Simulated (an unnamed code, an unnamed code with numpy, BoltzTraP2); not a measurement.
## CdCl2: |S| of electrons against n = N_ionised, fitted and tested on a withheld row

System: CdCl2, 1 Cd and 2 Cl in the cell, space group P-4m2. Cell as run: a = 3.986, b = 3.986, c = 5.658 Å, angles 90.0, 90.0, 90.0°, 3 atoms. From the study “What limits the mobility in CdCl2”.

Method: DFT PBEsol, scalar-relativistic, plane waves, PAW (unnamed code). Settings shared by all rows: cutoff 420 eV. The relaxation-time mobilities include in-scattering, computed again from the inputs after a first pass without it. The continuum model cannot tell whether a carrier traps itself on a few atoms, as holes do in many halides and oxides. Two models stand side by side: the polaron model dresses the carrier and counts polar modes alone, while the relaxation-time model keeps the bare mass and adds acoustic and impurity scattering, so their mobilities need not agree. Hellwarth's formula also reads low where kT is well under the phonon energy, by about 3kT/2ħω. These are closed-form models on parabolic, isotropic bands, good for trends.

Parabolic valleys; elastic rates added, polar scattering with in-scattering (Rode's ladder).

The table, with one value held back:

```
n = N_ionised (cm⁻³)  |S| of electrons (μV/K)
            1.000e15                      960
            1.000e16                      762
            1.000e17                        ?
            1.000e18                      378
            1.000e19                      200
            1.000e20                       66
```

**Question.** Fit the rows given and predict the |S| of electrons at n = N_ionised = 1.000e17 cm⁻³.

**Law.** For a non-degenerate semiconductor the Seebeck coefficient moves by (k/e) ln 10 = 198 μV/K for each decade of carriers, a straight line in log10 n. Only rows with |S| over 200 μV/K (a picked bound, near the onset of degeneracy) and past any maximum of |S| are used. In symbols, S = c0 + c1 log10 n, with |S| of electrons in μV/K.

**Fit.** Least squares on 3 rows: the means are 16.3333 for log10 n and 700 for the value; the sums about the means are Sxx = 4.66667 and Sxy = -904. So c1 = Sxy/Sxx = -193.71 and c0 = 700 − c1 × 16.3333 = 3864.

```
n = N_ionised (cm⁻³)  log10 n  computed    fit  computed − fit
            1.000e15       15       960  958.3             1.7
            1.000e16       16       762  764.6            -2.6
            1.000e18       18       378  377.2             0.8
```

The slope is -194 μV/K a decade, 98 % of the non-degenerate 198.

**Prediction.** At n = N_ionised = 1.000e17 cm⁻³, log10 n = 17, so the law predicts 570.9 μV/K. The computed value is 567 μV/K, 3.9 below the prediction (0.7 % of it). The row lies between fitted rows, so this is an interpolation.

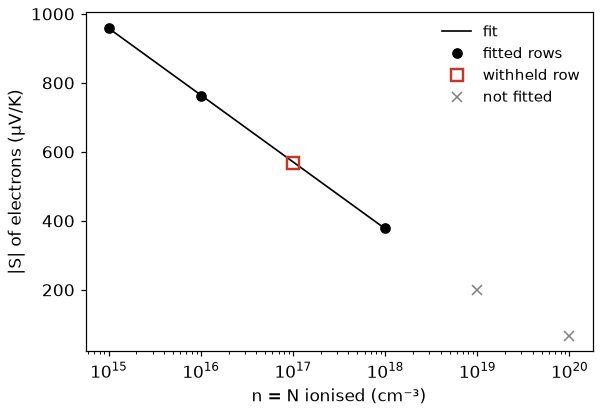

The rows, the fitted law and the withheld row.

Wall times in the study that this comes from, which may hold more runs than are used here (PBEsol, CdCl2, 3 atoms), all on 2 threads of Arm Neoverse V2, shared host:

| program | run | k-mesh | cutoff | dense mesh | runs | wall time |
| --- | --- | --- | --- | --- | --- | --- |
| unnamed code | SCF | 4×4×4 | 420 eV | – | 1 | 1.8 s |
| unnamed code | cell relaxation | 6×6×4 | 420 eV | – | 2 | 5.5 to 23 s each |
| unnamed code | SCF, dense-mesh levels and bands, from a saved state | 6×6×4 | 420 eV | 14×14×10 | 1 | 21 s |
| unnamed code | SCF and states at listed k-points, from a saved state | 6×6×4 | 420 eV | – | 1 | 10 s |
| BoltzTraP2 | BoltzTraP2 interpolation and integration | – | – | 14×14×10 | 1 | 3.8 s |
| unnamed code | relaxation of atoms and states at listed k-points | 6×6×4 | 420 eV | – | 6 | 8.2 to 13 s each |
| unnamed code | SCF | 6×6×4 | 420 eV | – | 1 | 3.5 s |
| unnamed code | DFPT phonons | 6×6×4 | 420 eV | – | 1 | 64 s |

[Launcher and loader lines and one remark on files are left out of these logs.]

[Logs are printed without paths, hosts, clocks, repeated set-up lines and the standing remarks that a program may print on its own settings, such as how far it seeks lower states.]

[Hosts, paths, dates, database ids (printed as entryN), source tags and the programs' standing remarks are cut or masked in the printed files.]
